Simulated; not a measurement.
## Where V_O puts its levels in the gap of SnO2 (P4_2/mnm)

Aim: at which Fermi levels does V_O in SnO2 (P4_2/mnm) change its charge? The model is a cell of 72 host atoms with 1 O taken out.

Main program and level: unnamed code; place-levels on r2SCAN runs: charge-transition levels and formation energies with image-charge correction and potential alignment at the atomic sites; PAW set soft_1.

## (1) The starting structure

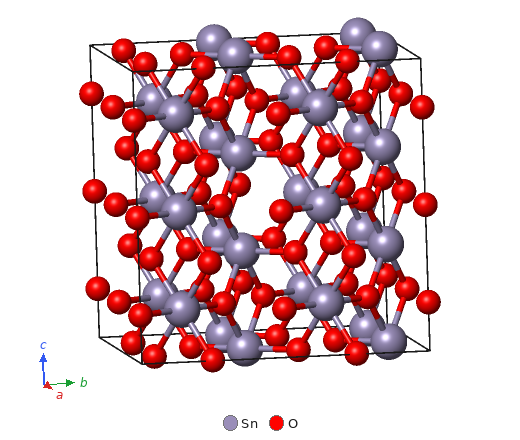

Start, viewed slightly off an axis; tin purple, oxygen red. Bonds to atoms that aren't drawn are left out. Some periodic images of atoms are drawn too.

The cell holds 71 atoms: 24 Sn and 47 O. Its edges and angles: a = 9.230 Å, b = 9.230 Å, c = 9.314 Å, α = 90.0°, β = 90.0°, γ = 90.0°. It derives from SnO2 (space group P4_2/mnm). Nearest the centre at fractional (0.390, 0.585, 0.500): Sn25 at 1.99 Å, Sn67 at 2.02 Å, Sn61 at 2.02 Å, O44 at 2.57 Å, O18 at 2.79 Å, O12 at 2.79 Å, O35 at 2.79 Å, O29 at 2.79 Å.

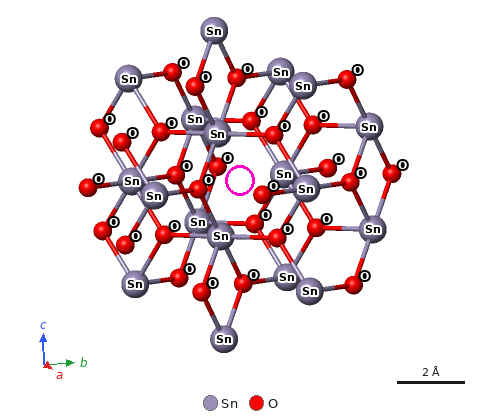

The atoms within 5 Å of the centre. A ring marks the centre wherever it is empty.

Screening for the image-charge correction: ε∞ = (4.60, 4.60, 4.91), ε0 = (13.48, 13.48, 10.42), from a response run on this crystal (DFPT, PBEsol) at that run's own cell.

The relaxed host is scaled by −3.0 % along all axes; the dielectric constants are those of the unstrained host.

The cell's shortest repeat is 9.2 Å. The defect is built on the structure that the defect-free cell relaxes to from random displacements, which lies below the symmetric one at these k-points.

## (2) Charge states

A transition level is the Fermi level at which two charge states cost the same, so each charge needs its own total energy, at its own relaxed structure.

Each atom starts 0.05 Å or so off its site in a random direction: a symmetric start keeps its symmetry, and would miss off-centre moves and Jahn–Teller distortions. Forces are taken at one point at (¼, ¼, ¼). The cell holds 1 electron more than the neutral one, with a uniform background that keeps it neutral on the whole. The electron count is odd, so at least one spin is unpaired; this run locks the moment at 1 μB.

The sampling was tested on the host first: at the k-points planned (1x1x1 shifted 0.25 0.25 0.25) its energy lies 0.000 eV an atom from the dense-mesh value, under the bound of 0.02 eV set for this test; that bounds the host's error, not the defect's.

One state's input; the others differ in charge, spin, start and seed, and in occupations where the table says so.

qm1_M1.relax/input.yaml reads:

```yaml
crystal:
  lattice:
    - [9.23003798, 0.0, 0.0]
    - [0.0, 9.23003798, 0.0]
    - [0.0, 0.0, 9.31398306]
  atoms:
    - { symbol: Sn, position: [0.24999733, 0.250013, 0.16667333] }
    - { symbol: Sn, position: [1.386e-05, -1.681e-05, -5.97e-06] }
[... 4 atom lines left out ...]
    - { symbol: Sn, position: [0.2499999, 0.25001335, 0.50000614] }
[... 1 atom line left out ...]
    - { symbol: O, position: [0.11044832, 0.41505019, 0.50000309] }
[... 2 atom lines left out ...]
    - { symbol: O, position: [0.36047108, 0.33495842, 0.33333238] }
[... 5 atom lines left out ...]
    - { symbol: O, position: [0.36045825, 0.3349609, 0.66667067] }
    - { symbol: Sn, position: [0.25000253, 0.7499803, 0.16666081] }
[... 2 atom lines left out ...]
    - { symbol: O, position: [0.38956007, 0.58494463, 0.16666875] }
[... 2 atom lines left out ...]
    - { symbol: Sn, position: [0.24999771, 0.74998737, 0.49999474] }
[... 2 atom lines left out ...]
    - { symbol: O, position: [0.13953536, 0.66502867, 0.33333444] }
    - { symbol: O, position: [0.3604662, 0.83494221, 0.33331422] }
    - { symbol: Sn, position: [0.25001034, 0.74999638, 0.83333137] }
[... 2 atom lines left out ...]
    - { symbol: O, position: [0.38956753, 0.58495946, 0.83334294] }
    - { symbol: O, position: [0.13954793, 0.66502653, 0.66667769] }
    - { symbol: O, position: [0.36046226, 0.83495463, 0.66664832] }
[... 8 atom lines left out ...]
    - { symbol: O, position: [0.61046183, 0.41503651, 0.50000536] }
[... 15 atom lines left out ...]
    - { symbol: Sn, position: [0.74999594, 0.75001409, 0.49999842] }
    - { symbol: Sn, position: [0.50001445, 0.49999298, 0.33333814] }
    - { symbol: O, position: [0.61044974, 0.91505457, 0.50000252] }
[... 1 atom line left out ...]
    - { symbol: O, position: [0.63953092, 0.66505106, 0.3333428] }
[... 2 atom lines left out ...]
    - { symbol: Sn, position: [0.5000039, 0.49999668, 0.66666852] }
[... 2 atom lines left out ...]
    - { symbol: O, position: [0.63953697, 0.66504444, 0.66667217] }
    - { symbol: O, position: [0.86045775, 0.83496961, 0.66665487] }
  host:
    repeats: [1, 1, 1]
    atoms:
      - { symbol: Sn, position: [0.24999733, 0.250013, 0.16667333] }
      - { symbol: Sn, position: [1.386e-05, -1.681e-05, -5.97e-06] }
      # ... 70 more atoms of the perfect host
total_charge: -1
basis:
  ecutwfc: 500
  xc_grid: 2
hamiltonian:
  xc: r2scan
  pseudopotentials: { kind: paw, paw: { folder: soft_1 } }
kpoints:
  mp_grid: { grid: [1, 1, 1], shift: [0.25, 0.25, 0.25] }
magnetization:
  spin_polarized: true
  initial_magnetization: 1
  spin_locking: { lock_magnetization: hard }
scf:
  occupations: { method: fixed }
  max_iter: 80
output:
  forces: true
  charged_corrections:
    epsilon: [4.6, 4.6, 4.91]
    static_epsilon: [13.48, 13.48, 10.42]
    defect_position: [0.389549, 0.584946, 0.500001]
relax:
  f_tol: 0.02
  max_steps: 80
  random_displacement: { amplitude: 0.05, seed: 4250 }
checkpoint:
  write: "../qm1_M1.relax.run"
  compress: false
  write_wavefunctions: true
  write_every: 100000
```

The run is started by

```sh
$ dft run input.yaml --threads 8 --pin off --max-ram 15073MiB --backend cpu --events-out ev --progress --plain --runs-dir out
```

Defect states can disperse in a cell of this size, so the energy is taken again at a 2×2×2 shifted mesh, on the relaxed structure.

The run of this state that the levels use, under r2SCAN:

qm1_M1.point/input.yaml reads:

```yaml
crystal:
  checkpoint: "../qm1_M1.relax.run"
  host: checkpoint
total_charge: -1
basis:
  ecutwfc: 500
  xc_grid: 2
hamiltonian:
  xc: r2scan
  pseudopotentials: { kind: paw, paw: { folder: soft_1 } }
kpoints:
  mp_grid: { grid: [2, 2, 2], shift: [0.5, 0.5, 0.5] }
magnetization:
  spin_polarized: true
  initial_magnetization: 1
  spin_locking: { lock_magnetization: hard }
scf:
  occupations: { method: fermi_dirac, width: 0.01 }
  max_iter: 80
output:
  forces: true
  eigenvalues: true
  charged_corrections:
    epsilon: [4.6, 4.6, 4.91]
    static_epsilon: [13.48, 13.48, 10.42]
    defect_position: [0.389549, 0.584946, 0.500001]
  eigenstates: { localisation: true }
  populations: true
  efg: {}
checkpoint:
  read: "../qm1_M1.relax.run"
  write: "../qm1_M1.point.run"
  compress: false
  write_wavefunctions: false
  write_every: 100000
```

Relaxations under r2SCAN at one point at (¼, ¼, ¼); times on 8 threads of Arm Neoverse V2, shared host:

| charge | moment (μB) | occupations | outcome | steps | largest displacement against the far atoms (Å) | time |
| --- | --- | --- | --- | --- | --- | --- |
| −1 | 1 | fixed | converged | 9 | 0.38 | 5 min |
| 0 | 0 | fixed | converged | 6 | 0.25 | 91 s |
| +1 | 1 | fixed | converged | 5 | 0.11 | 3 min |
| +2 | 0 | fixed | converged | 5 | 0.18 | 81 s |

Single points under r2SCAN at a 2×2×2 shifted mesh; times on 8 threads of Arm Neoverse V2, shared host:

| charge | moment (μB) | occupations | outcome | time |
| --- | --- | --- | --- | --- |
| −1 | 1 | fermi-dirac | converged | 3.5 min |
| 0 | 0 | fermi-dirac | converged | 85 s |
| +1 | 1 | fermi-dirac | converged | 2.9 min |
| +2 | 0 | fermi-dirac | converged | 81 s |

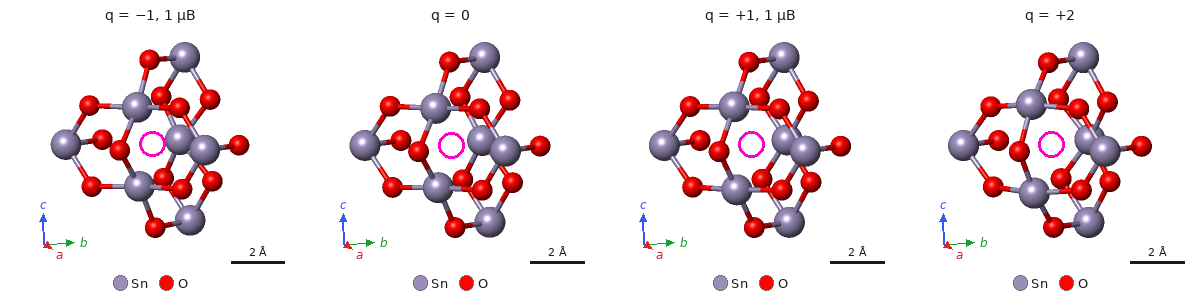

The structures near the centre after relaxation with r2SCAN, by charge. A ring marks the centre wherever it is empty.

Distances (Å) from the ideal centre to the nearest atoms after relaxation with r2SCAN:

| charge | moment (μB) | 1. | 2. | 3. | 4. | 5. | 6. |
| --- | --- | --- | --- | --- | --- | --- | --- |
| −1 | 1 | Sn 1.62 | Sn 1.87 | Sn 1.87 | O 2.51 | O 2.78 | O 2.80 |
| 0 | 0 | Sn 1.75 | Sn 1.90 | Sn 1.92 | O 2.54 | O 2.74 | O 2.74 |
| +1 | 1 | Sn 2.00 | Sn 2.02 | Sn 2.02 | O 2.52 | O 2.71 | O 2.71 |
| +2 | 0 | Sn 2.16 | Sn 2.19 | Sn 2.19 | O 2.46 | O 2.66 | O 2.66 |

## (3) Levels against the band edges, r2SCAN

A charged cell interacts with its images and the background, and its potential has another zero than the host's. place-levels removes the first by a point-charge model, screened by the static dielectric constant since the ions have relaxed around the charge, and the second by comparing potentials at atoms far from the defect.

The host is a run of the defect-free crystal in the same cutoffs, grids and k-points, so that basis and sampling errors cancel in part in the differences. Its band edges are searched through the zone by a band path, so the gap is smaller than, or equal to, that on the mesh. Chemical potentials are energies per atom of O (O2 molecule), run with the same functional and cutoff.

levels.point.yaml reads:

```yaml
host:
  run: host.point.run
states: [qm1_M1.point.run, q0.point.run, qp1_M1.point.run, qp2.point.run]
geometry_from:
  qm1_M1.point.run: qm1_M1.relax.run
  q0.point.run: q0.relax.run
  qp1_M1.point.run: qp1_M1.relax.run
  qp2.point.run: qp2.relax.run
  host.point.run: host.relax.run
chemical_potentials:
  O:
    energy: -565.989614
    dataset: <sha256 of the dataset>
epsilon: [4.6, 4.6, 4.91]
static_epsilon: [13.48, 13.48, 10.42]
vertical:
  - { from: qm1_M1.point.run, to: qm1_M1.point_neutral.run }
  - { from: qp1_M1.point.run, to: qp1_M1.point_neutral.run }
  - { from: qp2.point.run, to: qp2.point_neutral.run }
```

The run is started by

```sh
$ dft place-levels levels.point.yaml -- --threads 8 --pin off --max-ram 15073MiB
```

Numbers of over 12 decimals in the logs are rounded to 6 here.

What it wrote:

```text
[... repeated set-up lines and file paths are left out, and long positions are rounded to six places ...]
(+2/+1) 1.505 eV above the valence edge, 1.484 eV under the conduction edge
(+1/0) 1.539 eV above the valence edge, 1.451 eV under the conduction edge
(0/-1) 3.302 eV above the valence edge (+4.117 eV without the band-filling correction), in the conduction band
formation energy of charge +2: +1.232 eV with the Fermi level at the valence edge
formation energy of charge +1: +2.737 eV with the Fermi level at the valence edge
formation energy of charge 0: +4.276 eV with the Fermi level at the valence edge
formation energy of charge -1: +7.577 eV with the Fermi level at the valence edge
vertical -1 to 0: no energy, since no alignment is typed
  the change from vertical[0].from (qm1_M1.point.run) to vertical[0].to (qm1_M1.point_neutral.run): by its potential at epsilon [4.6, 4.6, 4.91] it stands at 0.416 0.576 0.496, with an rms radius of about 2.5 Å (1.0 1.1 2.0 Å across the planes of the cell's [...]
vertical +1 to 0: no energy, since no alignment is typed
  the change from vertical[1].from (qp1_M1.point.run) to vertical[1].to (qp1_M1.point_neutral.run): by its potential at epsilon [4.6, 4.6, 4.91] it stands at 0.410 0.586 0.500, with an rms radius of about 2.1 Å (1.1 1.2 1.3 Å across the planes of the cell's [...]
vertical +2 to 0: no energy, since no alignment is typed
  the change from vertical[2].from (qp2.point.run) to vertical[2].to (qp2.point_neutral.run): by its potential at epsilon [4.6, 4.6, 4.91] it stands at 0.416 0.581 0.500, with an rms radius of about 2.9 Å (1.6 1.7 1.7 Å across the planes of the cell's [...]
  edges by r2scan, gap 2.989 eV; the host is sampled to repeats of 26.11 Å
  the defect's cells are sampled to repeats of 26.11 Å, like sampling
  charge +2: -171678.9431 eV with its correction of +0.441 eV, at epsilon [13.48, 13.48, 10.42], aligned at sites: -0.1336 eV, mean over 39 atomic sites at or beyond 4.62 Å from the defect at [0.3895, 0.5849, 0.5000], with +0.000000 for the charge's moments [...]
  charge +1: -171667.2141 eV with its correction of +0.063 eV, at epsilon [13.48, 13.48, 10.42], aligned at sites: -0.1139 eV, mean over 39 atomic sites at or beyond 4.62 Å from the defect at [0.3895, 0.5849, 0.5000], with +0.000000 for the charge's moments [...]
  charge 0: +0.000 eV for its dipole among its images, +0.000 omitted
  charge -1: -171641.1107 eV with its correction of +0.219 eV, at epsilon [13.48, 13.48, 10.42], aligned at sites: -0.0419 eV, mean over 39 atomic sites at or beyond 4.62 Å from the defect at [0.3895, 0.5849, 0.5000], with +0.000000 for the charge's moments [...]
  of states[3] (qp2.point.run): it parts from the run at its places by a charge that spreads by about 1.7 Å along one vector (1.6 Å or more is wide), by its potential at epsilon [4.6, 4.6, 4.91], taken for that of held ions (one typed too small widens it), [...]
  of states[2] (qp1_M1.point.run): its displacements don't fall off away from the defect: farther atoms stand 0.017 Å off the host's places. [...]
  of states[1] (q0.point.run): its displacements don't fall off away from the defect: farther atoms stand 0.022 Å off the host's places. [...]
  of states[0] (qm1_M1.point.run): it parts from the run at its places by a charge that spreads by about 2 Å along one vector (1.6 Å or more is wide), by its potential at epsilon [4.6, 4.6, 4.91], taken for that of held ions (one typed too small widens it), [...]
  of vertical[0].from (qm1_M1.point.run): its displacements don't fall off away from the defect: farther atoms stand 0.029 Å off the host's places. [...]
  of vertical[0].to (qm1_M1.point_neutral.run): its displacements don't fall off away from the defect: farther atoms stand 0.029 Å off the host's places. [...]
  of vertical[1].from (qp1_M1.point.run): its displacements don't fall off away from the defect: farther atoms stand 0.017 Å off the host's places. [...]
  of vertical[1].to (qp1_M1.point_neutral.run): its displacements don't fall off away from the defect: farther atoms stand 0.017 Å off the host's places. [...]
  of vertical[2].from (qp2.point.run): its displacements don't fall off away from the defect: farther atoms stand 0.048 Å off the host's places. [...]
  of vertical[2].to (qp2.point_neutral.run): its displacements don't fall off away from the defect: farther atoms stand 0.048 Å off the host's places. [...]
```

The job ended after 0.53 s (8 threads of Arm Neoverse V2, shared host).

Levels between the charges placed, in eV above the valence top:

|  | gap (eV) | (+2/+1) | (+1/0) | (0/−1) |
| --- | --- | --- | --- | --- |
| r2SCAN | 2.99 | 1.50 | 1.54 | 3.30 |

Corrections by state:

| charge | moment (μB) | image terms and alignment (eV) | band filling (eV) | ε used | over the lowest of its charge, as the program ranks them, band filling apart (eV) |
| --- | --- | --- | --- | --- | --- |
| +2 | 0.0 | 0.441 | - | principal values (10.42, 13.48, 13.48) | 0.000 |
| +1 | 1.0 | 0.063 | - | principal values (10.42, 13.48, 13.48) | 0.000 |
| 0 | 0.0 | 0.000 | - | - | 0.000 |
| −1 | 1.0 | 0.219 | -0.815 | principal values (10.42, 13.48, 13.48) | 0.000 |

The charged structures listed were also run neutral, and place-levels reads from each pair, by the potential or the spins, how wide the charge is by which they differ; that can be the carrier of either run.

| charge | rms radius (Å) | spread where it is widest against the cell (Å) | wide from (Å) | reading |
| --- | --- | --- | --- | --- |
| +2 | 2.9 | 1.74 | 1.61 | wide |
| +1 | 2.1 | 1.29 | 1.61 | narrow |
| −1 | 2.5 | 1.99 | 1.61 | wide |

The neutral runs of these pairs need not share the spin of the lowest neutral state, and very wide values only mean spread over the cell.

From the program's caveats on the states, each cut to its opening words:

- charge +2: it parts from the run at its places by a charge that spreads by about 1.7 Å along one vector (1.6 Å or more is wide), by its potential at epsilon [4.6, 4.6, [...]
- charge +2: its displacements don't fall off away from the defect: farther atoms stand 0.048 Å off the host's places
- charge +1 (1 μB): its displacements don't fall off away from the defect: farther atoms stand 0.017 Å off the host's places
- charge +1 (1 μB), −1 (1 μB): flagged: stability check not made
- charge 0: its displacements don't fall off away from the defect: farther atoms stand 0.022 Å off the host's places
- charge −1 (1 μB): it parts from the run at its places by a charge that spreads by about 2 Å along one vector (1.6 Å or more is wide), by its potential at epsilon [4.6, 4.6, [...]
- charge −1 (1 μB): a band-filling correction moves a carrier to the host's band edge, which changes its energy by -0.815 eV
- charge −1 (1 μB): its displacements don't fall off away from the defect: farther atoms stand 0.029 Å off the host's places

The host's formation energy from the elements is -1.796 eV per atom at this strain; it sets how far the chemical potentials can move.

Limit set by the element alone; other compounds of these elements are not counted. Chemical potentials from the elements' reference states: O 0.00 eV, Sn -5.39 eV. Formation energies (O-rich), with the Fermi level at the valence top and at the conduction bottom (gap 2.99 eV):

| charge | at valence top (eV) | at conduction bottom (eV) | correction included (eV) |
| --- | --- | --- | --- |
| +2 | 1.23 | 7.21 | 0.44 |
| +1 | 2.74 | 5.73 | 0.06 |
| 0 | 4.28 | 4.28 | 0.00 |
| −1 | 7.58 | 4.59 | -0.60 |

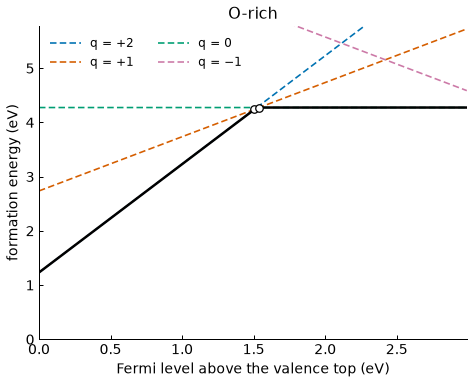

Formation energy against Fermi level; the thick line follows the lowest charge state and circles mark the transition levels.

Limit set by the element alone; other compounds of these elements are not counted. Chemical potentials from the elements' reference states: Sn 0.00 eV, O -2.69 eV. Formation energy by charge state (Sn-rich; gap 2.99 eV):

| charge | at valence top (eV) | at conduction bottom (eV) | correction included (eV) |
| --- | --- | --- | --- |
| +2 | -1.46 | 4.52 | 0.44 |
| +1 | 0.04 | 3.03 | 0.06 |
| 0 | 1.58 | 1.58 | 0.00 |
| −1 | 4.88 | 1.89 | -0.60 |

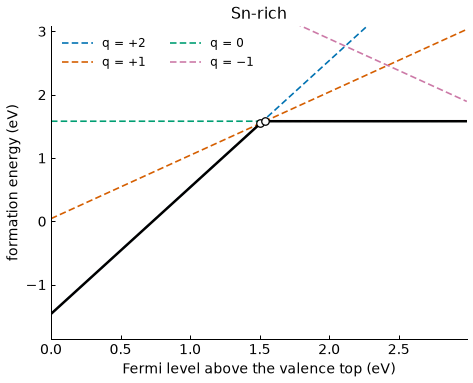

Formation energy against Fermi level; the thick line follows the lowest charge state and circles mark the transition levels.

The charge transition levels (eV, zero at the valence-band top of the host):

|  | conduction bottom | valence top |
| --- | --- | --- |
| V_O | 2.99 | 0.00 |

|  | level | energy (eV) |
| --- | --- | --- |
| V_O | (+2/+1) | 1.50 |
| V_O | (+1/0) | 1.54 |
| V_O | (0/−1) | 3.30 |

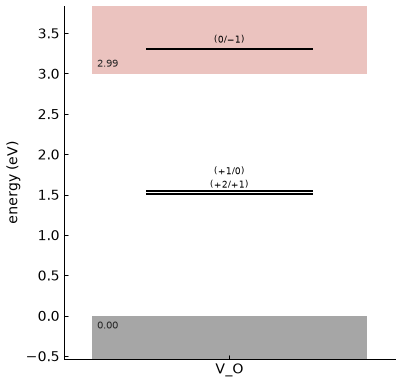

Charge transition levels. Shaded: valence and conduction bands.

## (4) Effect of the sampling

The relaxations' own energies give the levels at their sampling, for comparison.

levels.relax_mesh.yaml reads:

```yaml
host:
  run: host.relax.run
states: [qm1_M1.relax.run, q0.relax.run, qp1_M1.relax.run, qp2.relax.run]
chemical_potentials:
  O:
    energy: -565.989614
    dataset: <sha256 of the dataset>
```

The run is started by

```sh
$ dft place-levels levels.relax_mesh.yaml -- --threads 8 --pin off --max-ram 15073MiB
```

What it wrote:

```text
(+2/+1) 1.506 eV above the valence edge, 1.483 eV under the conduction edge
(+1/0) 1.537 eV above the valence edge, 1.452 eV under the conduction edge
[...]
formation energy of charge +2: +1.239 eV with the Fermi level at the valence edge
formation energy of charge +1: +2.745 eV with the Fermi level at the valence edge
formation energy of charge 0: +4.283 eV with the Fermi level at the valence edge
formation energy of charge -1: +7.574 eV with the Fermi level at the valence edge
  edges by r2scan, gap 2.989 eV; the host is sampled to repeats of 13.05 Å
[... the lines on each state left out ...]
```

Run time: 0.16 s. Hardware: 8 threads.

Levels between neighbouring charges, in eV above the valence top:

|  | gap (eV) | (+2/+1) | (+1/0) | (0/−1) |
| --- | --- | --- | --- | --- |
| one point at (¼, ¼, ¼) | 2.99 | 1.51 | 1.54 | 3.29 |
| a 2×2×2 shifted mesh | 2.99 | 1.50 | 1.54 | 3.30 |

Going from one point at (¼, ¼, ¼) to a 2×2×2 shifted mesh moves the levels that carry no band-filling term by up to 0.00 eV and formation energies against the elements by up to 0.01 eV; band-filling terms, which differ between samplings, are in these energies.

## (5) Results

```yaml
gap_of_the_host: 2.99 eV (r2SCAN)
level_plus_2_plus_1: 1.50 eV above the valence top
level_plus_1_over_0: 1.54 eV above the valence top
level_0_minus_1: 3.30 eV above the valence top, past the conduction bottom (4.12 eV above the valence top without the band-filling term)
lowest_of_the_charges_placed_just_above_the_valence_top_0p02_ev: +2
lowest_of_the_charges_placed_just_below_the_conduction_bottom_0p02_ev: 0
lowest_formation_energy_at_mid_gap_of_the_charges_run_o_rich: 4.22 eV
lowest_formation_energy_at_mid_gap_of_the_charges_run_sn_rich: 1.53 eV
```

Of the charges placed (−1, 0, +1 and +2), the lowest changes at 1.50 eV (+2/+1) and 1.54 eV (+1/0) above the valence top, in a gap of 2.99 eV. Charges above +2 were not placed, so these runs say nothing of levels that involve them. States placed: +2 at 0 μB; +1 at 1 μB; 0 at 0 μB; −1 at 1 μB. Other spin states or structures, where not listed, weren't placed. The program finds carriers beyond a band edge of the host and adds a band-filling term at charge −1 (-0.82 eV); steps to such a charge show no bound level, and a defect level inside a band would be read the same way. Going from one point at (¼, ¼, ¼) to a 2×2×2 shifted mesh moves the levels that carry no band-filling term by up to 0.00 eV and formation energies against the elements by up to 0.01 eV; band-filling terms, which differ between samplings, are in these energies. Keep in mind: r2SCAN makes the gap too small and tends to spread out bound carriers; where a gas molecule sets a chemical potential or the host's formation energy, its binding is uncorrected; spin–orbit coupling, which can matter with heavy atoms, is left out.

[Logs are printed without paths, hosts, clocks, repeated set-up lines and the standing remarks that a program may print on its own settings, such as how far it seeks lower states.]

[Hosts, paths, dates, database ids (printed as entryN), source tags and the programs' standing remarks are cut or masked in the printed files.]

[Where a table of states has a column of steps, it counts the stored structures, which are thinned; the runs took as many ionic steps or more.]

[A defect's name tells the site on which it was built; relaxed atoms can leave that site.]

[For some hosts the program warned that the k-mesh of the response run may be too coarse for force constants and the static dielectric constant; such warnings are not shown here.]
